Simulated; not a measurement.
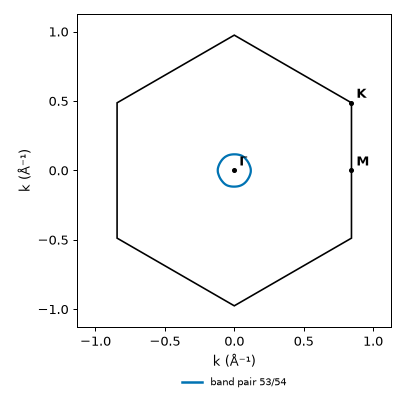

Constant-energy contours of a single layer of CdI₂ (space group of the slab cell P-3m1), 0.10 eV below the valence-band maximum (one colour a band).

Method: DFT PBE, spin-orbit coupling, plane waves, PAW; levels and slopes on a k mesh at the converged density. Non-magnetic. With an inversion centre and no moment every band is doubly degenerate; a pair is shown and named once. The levels come from a k mesh of 24×24×1 points. The geometry was not relaxed. The cell comes from a database of computed structures, not from a measurement.

Masses come from a second pass at points close to the extrema; at the energies drawn a band may no longer be parabolic.

Question: Describe the band extrema that these surfaces surround.

Answer: Band pair 53/54 forms the valence edge. Within this energy: one maximum at Γ, mass 0.46 mₑ in all directions.

Question: And the gap?

Answer: The gap is indirect, 2.19 eV at this level of theory, which underestimates gaps and can reorder valleys that lie close.

The run behind this (3 atoms in its input) needed 8.2 min of wall time on one thread of Arm Neoverse V1, with a peak memory of 1.3 GiB. Launch command: `dft run input.yaml --threads 1 --pin off --max-ram 3072MiB --backend cpu --events-out ev --progress --plain --runs-dir out`. The host was shared, and the program was a development build.
